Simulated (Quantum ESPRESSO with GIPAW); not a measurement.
# Why F(2) and F(1) differ in the NMR of YF₃

Waimirite-(Y) (YF₃), orthorhombic, space group Pnma (No. 62). Shieldings were computed by the GIPAW method with LDA in Quantum ESPRESSO, after the atoms had been relaxed with PBEsol in the given cell. The method adds up four parts: the currents of the core electrons, of the valence electrons as smooth waves, and two corrections for what these waves miss close to the nucleus, one diamagnetic and one paramagnetic.

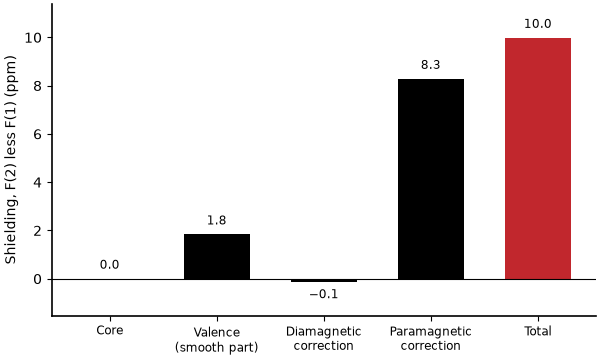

| site | neighbours | core | valence | diamagnetic corr. | paramagnetic corr. | shielding (ppm) |
| --- | --- | --- | --- | --- | --- | --- |
| F(1) | three Y at 2.29 to 2.30 Å | 304.9 | 61.3 | 44.0 | −265.0 | 145.2 |
| F(2) | three Y at 2.28 to 2.54 Å | 304.9 | 63.1 | 43.9 | −256.8 | 155.2 |

F(2) is shielded by 10.0 ppm more than F(1). Most of this, 8.3 ppm, comes from the paramagnetic correction. The core, though it shields strongly, is taken from the free atom and drops out of the difference. The paramagnetic part depends on how easily the field mixes filled with empty states around the atom, which is where neighbours and bonds tell.

Wall times in the study that this comes from, which may hold more runs than are used here (LDA, YF3, 16 atoms, k-mesh 2×2×3, cutoff 55 Ry), all on 4 MPI ranks of Arm Neoverse V2, shared host:

| program | run | wall time |
| --- | --- | --- |
| Quantum ESPRESSO's pw.x | SCF | 26 s |
| Quantum ESPRESSO's gipaw.x | NMR shieldings | 3 min |

Each time is that of one step. Some steps read the files of earlier runs, which need not all be listed here.

[This study's Quantum ESPRESSO runs used a patched development version (8.0dev).]
